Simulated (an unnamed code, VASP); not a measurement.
## PbS (Galena): VASP beside the unnamed code

Aim: how closely do two programs agree when they are given the same cell, functional and k mesh?

Method: plane waves, with VASP 6.6.1 beside it; relaxation of cell and atoms at r2SCAN, in the unnamed code.

The database entry behind the starting cell differs from later determinations by our own check (about 0.1 % short), so it need not match the best structure at ambient conditions.

## 1. The starting structure

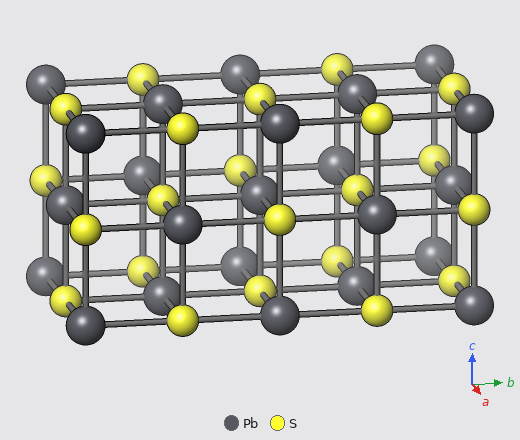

The starting structure, seen slightly off an axis (lead dark grey, sulfur yellow). 1×2×1 cells are drawn. This picture shows the conventional cell, with its axes. Some periodic images of atoms are drawn too.

## 2. VASP: relaxation of cell and atoms, r2SCAN

The relaxed volume is the usual yardstick between codes: its relative difference is about their pressure difference at one cell divided by the bulk modulus.

Lines of VASP's logs that name or quote its potential files are left out.

Contents of INCAR:

```
SYSTEM = PbS
PREC = Accurate
ENCUT = 500
EDIFF = 1E-07
NELM = 100
ISMEAR = 0
SIGMA = 0.03
LREAL = .FALSE.
ALGO = Normal
METAGGA = R2SCAN
LASPH = .TRUE.
NBANDS = 16
LORBIT = 11
LWAVE = .FALSE.
LCHARG = .FALSE.
KPAR = 4
IBRION = 2
NSW = 50
ISIF = 3
EDIFFG = -0.002
```

Contents of POSCAR:

```
PbS
1.0
    0.0000000000      2.9853913009      2.9853913009
    2.9853913009      0.0000000000      2.9853913009
    2.9853913009      2.9853913009      0.0000000000
Pb S
1 1
Direct
    0.0000000000      0.0000000000      0.0000000000
    0.5000000000      0.5000000000      0.5000000000
```

Contents of KPOINTS:

```
Automatic mesh
0
Gamma
6 6 6
0 0 0
```

Potentials, in the order of the species: Pb_d and S (PBE family, release 64).

Run with:

```sh
$ mpirun -np 4 vasp_std
```

Numbers of over 12 decimals in the logs are rounded to 6 here.

What it wrote:

```text
[banner, memory and clock lines left out]
running    4 mpi-ranks, on    1 nodes
 distrk:  each k-point on    1 cores,    4 groups
 distr:  one band on    1 cores,    1 groups

 POSCAR found type information on POSCAR PbS
 POSCAR found :  2 types and       2 ions
|                                                                             |
|               ----> ADVICE to this user running VASP <----                  |
|                                                                             |
|     You enforced a specific xc type in the INCAR file but a different       |
|     [... a line on the potential file left out ...]
|     I HOPE YOU KNOW WHAT YOU ARE DOING!                                     |
|                                                                             |

 LDA part: xc-table for (None), standard interpolation
 POSCAR, INCAR and KPOINTS ok, starting setup
 FFT: planning ... GRIDC
 FFT: planning ... GRID_SOFT
 FFT: planning ... GRID
 WAVECAR not read
 entering main loop
       N       E                     dE             d eps       ncg     rms          rms(c)
DAV:   1     0.936867684791E+02    0.93687E+02   -0.97786E+03   520   0.130E+03
DAV:   2    -0.600334787194E+02   -0.15372E+03   -0.14982E+03   576   0.325E+02
DAV:   3    -0.704733050953E+02   -0.10440E+02   -0.10342E+02   648   0.866E+01
DAV:   4    -0.707029595567E+02   -0.22965E+00   -0.22957E+00   680   0.156E+01
DAV:   5    -0.707124998602E+02   -0.95403E-02   -0.95401E-02   712   0.275E+00    0.452E+00
DAV:   6    -0.656012893106E+02    0.51112E+01   -0.23346E+00   640   0.265E+01    0.371E+00
DAV:   7    -0.655955427395E+02    0.57466E-02   -0.29419E-01   640   0.459E+00    0.235E+00
DAV:   8    -0.656093717826E+02   -0.13829E-01   -0.19582E-02   712   0.193E+00    0.838E-01
DAV:   9    -0.656129380770E+02   -0.35663E-02   -0.66785E-03   616   0.913E-01    0.219E-01
DAV:  10    -0.656129442638E+02   -0.61868E-05   -0.97010E-04   672   0.516E-01    0.948E-02
DAV:  11    -0.656130955413E+02   -0.15128E-03   -0.26304E-04   648   0.140E-01    0.483E-02
DAV:  12    -0.656130700049E+02    0.25536E-04   -0.14282E-04   656   0.189E-01    0.192E-02
DAV:  13    -0.656130713008E+02   -0.12959E-05   -0.43251E-06   648   0.168E-02    0.458E-03
DAV:  14    -0.656130701309E+02    0.11699E-05   -0.27712E-06   688   0.250E-02    0.122E-03
DAV:  15    -0.656130701283E+02    0.25807E-08   -0.43692E-08   472   0.230E-03
   1 F= -.65613070E+02 E0= -.65613070E+02  d E =-.656131E+02
 curvature:   0.00 expect dE= 0.000E+00 dE for cont linesearch  0.000E+00
 trial: gam= 0.00000 g(F)=  0.366E-65 g(S)=  0.420E-04 ort = 0.000E+00 (trialstep = 0.100E+01)
 search vector abs. value=  0.420E-04
 bond charge predicted
       N       E                     dE             d eps       ncg     rms          rms(c)
DAV:   1    -0.656136045544E+02   -0.53442E-03   -0.16987E-02   656   0.220E+00    0.134E-01
DAV:   2    -0.656131533925E+02    0.45116E-03   -0.97973E-04   680   0.521E-01    0.491E-02
DAV:   3    -0.656130827498E+02    0.70643E-04   -0.29133E-04   656   0.290E-01    0.115E-02
DAV:   4    -0.656130824343E+02    0.31545E-06   -0.75274E-06   632   0.253E-02    0.876E-03
DAV:   5    -0.656130814144E+02    0.10200E-05   -0.11095E-06   648   0.110E-02    0.274E-03
DAV:   6    -0.656130810579E+02    0.35651E-06   -0.15331E-07   576   0.308E-03    0.465E-04
DAV:   7    -0.656130812600E+02   -0.20211E-06   -0.25403E-08   352   0.169E-03    0.220E-04
DAV:   8    -0.656130813072E+02   -0.47223E-07   -0.43358E-09   328   0.903E-04
   2 F= -.65613081E+02 E0= -.65613081E+02  d E =-.111789E-04
 trial-energy change:   -0.000011  1 .order   -0.000013   -0.000042    0.000017
 step:   0.6828(harm=  0.7142)  dis= 0.00000  next Energy=   -65.613084 (dE=-0.139E-04)
 bond charge predicted
       N       E                     dE             d eps       ncg     rms          rms(c)
DAV:   1    -0.656131361572E+02   -0.54897E-04   -0.17086E-03   648   0.694E-01    0.427E-02
DAV:   2    -0.656130893394E+02    0.46818E-04   -0.98670E-05   672   0.166E-01    0.156E-02
DAV:   3    -0.656130828537E+02    0.64857E-05   -0.29328E-05   672   0.919E-02    0.365E-03
DAV:   4    -0.656130834940E+02   -0.64031E-06   -0.75450E-07   616   0.800E-03    0.278E-03
DAV:   5    -0.656130840243E+02   -0.53026E-06   -0.10096E-07   456   0.353E-03    0.720E-04
DAV:   6    -0.656130841489E+02   -0.12462E-06   -0.26778E-08   304   0.154E-03    0.111E-04
DAV:   7    -0.656130840975E+02    0.51391E-07   -0.59047E-09   288   0.919E-04
   3 F= -.65613084E+02 E0= -.65613084E+02  d E =-.139692E-04
 curvature:  -0.35 expect dE=-0.411E-07 dE for cont linesearch -0.411E-07
 trial: gam=-0.04987 g(F)=  0.454E-59 g(S)=  0.116E-06 ort = 0.221E-05 (trialstep = 0.937E+00)
 search vector abs. value=  0.423E-09
 reached required accuracy - stopping structural energy minimisation
```

OUTCAR, selected parts (step 2):

```text
ion  position               nearest neighbor table
   1  0.000  0.000  0.000-   2 2.99   2 2.99   2 2.99   2 2.99   2 2.99   2 2.99
   2  0.500  0.500  0.500-   1 2.99   1 2.99   1 2.99   1 2.99   1 2.99   1 2.99

  LATTYP: Found a face centered cubic cell.
 ALAT       =     5.9707826018

 Subroutine GETGRP returns: Found 48 space group operations
 (whereof 48 operations were pure point group operations)

The static configuration has the point symmetry O_h .

 Found     16 irreducible k-points:

   k-points           NKPTS =     16   k-points in BZ     NKDIM =     16   number of bands    NBANDS=     16

   dimension x,y,z NGX =    32 NGY =   32 NGZ =   32
   dimension x,y,z NGXF=    64 NGYF=   64 NGZF=   64

   ENCUT  =  500.0 eV  36.75 Ry    6.06 a.u.   7.70  7.70  7.70*2*pi/ulx,y,z

   NELECT =      20.0000    total number of electrons

 k-points in reciprocal lattice and weights: Automatic mesh
   0.00000000  0.00000000  0.00000000       0.005
   0.16666667  0.00000000  0.00000000       0.037
   0.33333333  0.00000000  0.00000000       0.037
   0.50000000  0.00000000  0.00000000       0.019
   0.16666667  0.16666667  0.00000000       0.028
   0.33333333  0.16666667  0.00000000       0.111
   0.50000000  0.16666667  0.00000000       0.111
  -0.33333333  0.16666667  0.00000000       0.111
  -0.16666667  0.16666667  0.00000000       0.056
[...]
-0.33333333  0.33333333  0.16666667       0.111
  -0.33333333  0.50000000  0.16666667       0.056

 average (electrostatic) potential at core
       1 -97.9490       2 -88.5783

 E-fermi :   5.6218

 k-point     1 :       0.0000    0.0000    0.0000
  band No.  band energies     occupation
    ...
      6      -8.5974      2.00000
      7      -0.7207      2.00000
      8       3.2001      2.00000
      9       3.2001      2.00000
     10       3.2001      2.00000
     11      10.9184      0.00000
     12      10.9184      0.00000
     13      10.9184      0.00000
     14      12.6142      0.00000
     15      12.6142      0.00000
    ...

 k-point     2 :       0.1667    0.0000    0.0000
  band No.  band energies     occupation
    ...
      6      -8.3673      2.00000
      7      -1.4928      2.00000
      8       3.2744      2.00000
      9       3.2744      2.00000
     10       3.7828      2.00000
     11       9.1287      0.00000
     12       9.7260      0.00000
     13       9.7260      0.00000
     14      12.5205      0.00000
     15      13.2284      0.00000
    ...

 k-point     3 :       0.3333    0.0000    0.0000
  band No.  band energies     occupation
    ...
      6      -7.7915      2.00000
      7      -2.8516      2.00000
      8       3.4629      2.00000
      9       3.4629      2.00000
     10       4.7227      2.00000
     11       7.1547      0.00000
     12       8.2533      0.00000
     13       8.2533      0.00000
     14      13.2261      0.00000
     15      14.6700      0.00000
    ...

  Total        0.0012684      0.0012684      0.0012684      0.0000000      0.0000000     -0.0000000
  in kB        0.0381445      0.0381445      0.0381445      0.0000000      0.0000000     -0.0000000
  external PRESSURE =       0.0381445 kB  Pullay stress =       0.0000000 kB

  energy-cutoff  :      500.00
  volume of cell :       53.28
      direct lattice vectors                 reciprocal lattice vectors
     0.000000000  2.986576050  2.986576050    -0.167415794  0.167415794  0.167415794
     2.986576050  0.000000000  2.986576050     0.167415794 -0.167415794  0.167415794
     2.986576050  2.986576050  0.000000000     0.167415794  0.167415794 -0.167415794

 POSITION                                       TOTAL-FORCE (eV/Angst)
 -----------------------------------------------------------------------------------
      0.00000      0.00000      0.00000         0.000000      0.000000      0.000000
      2.98658      2.98658      2.98658        -0.000000     -0.000000     -0.000000
 -----------------------------------------------------------------------------------
    total drift:                                0.000000     -0.000000     -0.000000

  FREE ENERGIE OF THE ION-ELECTRON SYSTEM (eV)
  ---------------------------------------------------
  free  energy   TOTEN  =       -65.6130840975 eV

  energy  without entropy=      -65.6130840975  energy(sigma->0) =      -65.61308410

 reached required accuracy - stopping structural energy minimisation

 total charge
# of ion       s       p       d       tot
------------------------------------------
    1        1.487   0.477   9.839  11.803
    2        1.336   2.365   0.000   3.700
--------------------------------------------------
tot          2.823   2.841   9.839  15.503

[... 3 further parts left out ...]
```

## 3. The unnamed code: relaxation of cell and atoms, r2SCAN

The unnamed code runs on its default PAW (the set named soft_2) files.

The same cell, functional, mesh and smearing now go to the unnamed code, which takes its cutoff from its data sets.

Contents of input.yaml:

```yaml
crystal:
  lattice:
    - [0.0, 2.9853913009, 2.9853913009]
    - [2.9853913009, 0.0, 2.9853913009]
    - [2.9853913009, 2.9853913009, 0.0]
  atoms:
    - { symbol: Pb, position: [0.0, 0.0, 0.0] }
    - { symbol: S, position: [0.5, 0.5, 0.5] }
hamiltonian:
  xc: r2scan
  pseudopotentials: { kind: paw }
kpoints:
  mp_grid: { grid: [6, 6, 6] }
scf:
  occupations: { method: gaussian, width: 0.03 }
relax:
  f_tol: 0.01
  max_steps: 60
  cell: { stress_tol: 0.05 }
output:
  forces: true
  stress: true
```

Run with:

```sh
$ dft run input.yaml --threads 4 --pin off --max-ram 9216MiB --backend cpu --events-out ev --progress --plain --runs-dir out
```

What it wrote:

```text
Engine: dft, aarch64-unknown-linux-gnu
Pseudopotentials: kind: paw
Pseudopotential: Pb, paw, valence charge 14, recommended cutoff 500 eV (meta_gga), Pb.paw
Pseudopotential: S, paw, valence charge 6, recommended cutoff 500 eV (meta_gga), S.paw
Functional definition: r2SCAN
  parameter k0 = 0.174
  parameter k1 = 0.065
  parameter a1 = 4.9479
  exchange = r2scan_x(k0 = k0, k1 = k1, a1 = a1)
  correlation = r2scan_c
Crystal: 2 atoms, lattice volume = 53.215 Å³
Basis set: ecut = 500 eV, 1363 PW (Γ), exchange–correlation on 128×128×128 points (64 copies of the dense FFT grid, shifted against one another)
Bands: 14, of which v1, the nominal top of the filled ones, is band 10 counted from 1 (9 counted from 0)
Symmetry: 48 space group operations
Space group: Fm-3m (ITA 225), of the structure as read, at distance tolerance 3.8e-5 Å
k-points: 16 of 216
Non-local potential: Pb, projectors of the file, l = 0: 2, l = 1: 2, l = 2: 2, l = 3: 2
Non-local potential: S, projectors of the file, l = 0: 2, l = 1: 2, l = 2: 2
PAW form: soft (Blöchl's): semilocal exchange-correlation on the pseudo side does not see the compensation charge
PAW frozen core: Pb, regenerated for the run's functional (the file was generated under x = pbe(κ = 0.804, μ = 0.219515), c = pbe(β = 0.066725))
PAW frozen core: S, regenerated for the run's functional (the file was generated under x = pbe(κ = 0.804, μ = 0.219515), c = pbe(β = 0.066725))
PAW one-centre angular grid: Pb, 590 points (default); XC on 160 Gauss nodes
PAW one-centre angular grid: S, 302 points (default); XC on 160 Gauss nodes
Initial density: superposition of atomic densities (neutral atoms: chi_scale 0, normalization atom), corrected by the library's trained network
Initial wavefunctions: pseudopotential atomic-orbital guess
Functional: x = r2scan, c = r2scan; τ floored in thin density (d = 2e-4 eV/Å³)
SCF iter   1: F=—  HF=-12827.998553 eV  |F-HF|=—  |Δ(HF+E_count)|=         —  Δρ=6.13e-3  dr2=1.38e-2  dr2_τ=2.95e-3  ethr=1.77e-3  ⟨swp⟩=6.3  Hψ=1377  notcnv=0
preconditioner: auto → none  [insulator: Δε(μ)=0.675 eV  Ē_g=16.231 eV  σ=0.030 eV  W_gap=1.00  n_scr=14 (ndim 8)  ℏωp=22.8 eV  f_vac=0.001  D(μ)=0.00/eV (n_scr^D=0)  ε∞_Penn≈3.0]
SCF iter   2: F=—  HF=-12828.003353 eV  |F-HF|=—  |Δ(HF+E_count)|=   4.80e-3  Δρ=2.07e-3  dr2=1.86e-3  dr2_τ=1.02e-4  ethr=6.90e-5  ⟨swp⟩=2.1  Hψ=577  notcnv=0
SCF iter   3: F=—  HF=-12828.003452 eV  |F-HF|=—  |Δ(HF+E_count)|=   9.95e-5  Δρ=7.75e-4  dr2=2.51e-4  dr2_τ=1.45e-5  ethr=9.29e-6  ⟨swp⟩=2.7  Hψ=294  notcnv=0
SCF iter   4: F=—  HF=-12828.003433 eV  |F-HF|=—  |Δ(HF+E_count)|=   1.90e-5  Δρ=2.65e-4  dr2=5.69e-5  dr2_τ=5.36e-6  ethr=1.26e-6  ⟨swp⟩=2.4  Hψ=339  notcnv=0
SCF iter   5: F=—  HF=-12828.003425 eV  |F-HF|=—  |Δ(HF+E_count)|=   8.57e-6  Δρ=5.97e-5  dr2=7.21e-7  dr2_τ=3.40e-8  ethr=2.85e-7  ⟨swp⟩=2.1  Hψ=275  notcnv=0
SCF iter   6: F=-12828.003425 eV  HF=-12828.003425 eV  |F-HF|=4.23e-8  |Δ(HF+E_count)|=   5.68e-7  Δρ=9.14e-6  dr2=7.78e-8  dr2_τ=2.96e-9  ethr=5.00e-10  ⟨swp⟩=5.0  Hψ=830  notcnv=0
SCF 1 converged in 6 iterations: F = -12828.003425 eV  dr2 = 7.78e-8
  greatest PAW one-centre occupation: 0.981 electrons in one spin orbital (limit 2), on the Pb atom at site 0 (counted from 0), in its partial waves of l = 2
relax step   1: F+E_penalty+E_count = -12828.00342524 eV  Δ(F+E_penalty+E_count) = +0.000e0 eV  max|allowed force component| = 1.578e-29 eV/Å  Δτ_max = 0.0000 Å  P = +0.091 GPa  Ω = 53.215 Å³  (6 SCF iters, dr2 threshold 1.00e-7 eV, accepted)
[...]
relax step   2: F+E_penalty+E_count = -12828.00342946 eV  Δ(F+E_penalty+E_count) = -4.218e-6 eV  max|allowed force component| = 1.315e-30 eV/Å  Δτ_max = 0.0000 Å  P = -0.055 GPa  Ω = 53.350 Å³  energy of the carried Pulay correction = -1.048e-5 eV  (6 SCF iters, dr2 threshold 2.09e-8 eV, accepted)
[...]
relax step   3: F+E_penalty+E_count = -12828.00344234 eV  Δ(F+E_penalty+E_count) = -1.287e-5 eV  max|allowed force component| = 1.101e-30 eV/Å  Δτ_max = 0.0000 Å  P = -0.001 GPa  Ω = 53.299 Å³  energy of the carried Pulay correction = -6.524e-6 eV  (5 SCF iters, dr2 threshold 7.69e-9 eV, accepted)
[...]
relax step   4: F+E_penalty+E_count = -12828.00344956 eV  Δ(F+E_penalty+E_count) = -7.229e-6 eV  max|allowed force component| = 7.806e-31 eV/Å  Δτ_max = 0.0000 Å  P = -0.000 GPa  Ω = 53.299 Å³  stress off target by 4.13e-4 GPa  SCF on the basis re-selected at this cell (its energy is not comparable with the rows above)  (4 SCF iters)
basis re-selected at this cell: Δ(F+E_penalty+E_count) = -7.229e-6 eV, ΔP = +0.000 GPa vs the last step (what re-selecting the basis moved, of the pressure what is left beyond the Pulay correction that the steps carried, after the strain that the cell walked since its last selection, with what the two solves' SCF thresholds leave and, on support functions, any second-order correction that the steps lacked; it is no m [...]
SCF converged after 4 iterations
Free energy (F): -12828.003450 eV
Harris-Foulkes:  -12828.003450 eV  (|F-HF|=0.00e0)
Internal energy: -12828.003450 eV  (E = F + TS)
E sigma→0 (E₀):  -12828.003450 eV
Fermi energy:    8.325925 eV
--- Per-component energies (eV) ---
  E_band       = -72.003448
  E_kinetic    = 392.371147
  E_local      = -1238.700668  (includes V_loc(G=0)·N_el)
  E_nonlocal   = 379.074907
  E_hartree    = 481.820903
  E_xc         = -300.607449
  E_vxc        = -239.980529  (∫ρ·V_xc dr)
  E_paw        = -11040.205829  (= ΣΔE_a)
  E_vpaw       = -343.307283  (= ΣTr[D̂ρ^β])
  E_aug_tail   = 0.000020  (compensation charges beyond the density's cutoff)
  E_vtau       = 14.897143  (kinetic-family band-sum trace: ∫τ·v_τ [+ j·A + Jᵃ·Aᵃ] dr)
  E_ewald      = -1502.612217
  E_core_change = 0.855736  (= ΣΔE_core)
  E_smearing   = -0.000000  (= −TS)
  E_closure    = 0.000000  (closes the sum)
  Σ components = -12828.003450   (vs F -12828.003450, Δ=0.00e0)
--- Forces (eV/Å), atoms counted from 1 ---
  atom   1  Pb    -0.00000000     0.00000000     0.00000000
  atom   2  S      0.00000000    -0.00000000    -0.00000000
  max |Σ_I F_I| component: 1.33e-30 eV/Å
--- Stress (GPa, compression-positive) ---
       -0.000413      -0.000000      -0.000000
        0.000000      -0.000413       0.000000
       -0.000000      -0.000000      -0.000413
  P = ⅓ Tr σ = -0.0004 GPa (-0.004 kbar)
--- Relaxed structure (3 steps of the walk, 3 accepted, 1 SCFs on fresh bases) ---
  F+E_penalty+E_count = -12828.00344956 eV   max|allowed force component| = 7.806e-31 eV/Å   (the final SCF, on the basis selected at the relaxed cell)
  cell:  # Å, volume = 53.2987 Å³
    - [0, 2.986956, 2.986956]
    - [2.986956, 0, 2.986956]
    - [2.986956, 2.986956, 0]
  atoms:
    - { symbol: Pb, position: [0, 0, 0] }
    - { symbol: S, position: [0.5, 0.5, 0.5] }
```

Elapsed: 3.2 s, on 4 threads of Arm Neoverse V1, shared host; peak memory 0.46 GiB; 10 s of CPU time.

## 4. Side by side

Known differences besides the PAW data sets themselves: VASP keeps PBE cores, the unnamed code makes them for the functional; both relaxations stop at a tolerance, which leaves soft axes loose, and VASP keeps its plane-wave basis; the unnamed code adds a Pulay correction to the stress that steers its cell, VASP none. Total energies have different zeros and are not compared.

Both answers:

```
                                         quantity  unnamed  VASP  difference
                                      volume (Å³)   53.30  53.28     +0.04 %
edge a after relaxation, in the typed setting (Å)   4.224  4.224     +0.01 %
```

The walks stopped with 0.00 GPa left in the unnamed code and 0.00 GPa in VASP; each walk ends within a tolerance, so the volume difference is uncertain by about these residues over the bulk modulus, most in soft cells.

## 5. Summary of results

```json
{
  "difference in volume (relaxation of cell and atoms, r2SCAN)": "0.038 %"
}
```

**Reading.** The difference in volume is 0.038 % (relaxation of cell and atoms, r2SCAN), within the 1.2 % picked in this series as the mark of a large difference, as far as the stopping tolerances let one tell. Differences of this kind measure data sets and numerical settings, not the functional's error against experiment.

[Lines on the potential files, build, host, timing and source positions are cut from VASP's logs without a mark.]

[Logs are printed without paths, hosts, clocks, repeated set-up lines and the standing remarks that a program may print on its own settings, such as how far it seeks lower states.]

[Hosts, paths, dates, database ids (printed as entryN), source tags and the programs' standing remarks are cut or masked in the printed files.]
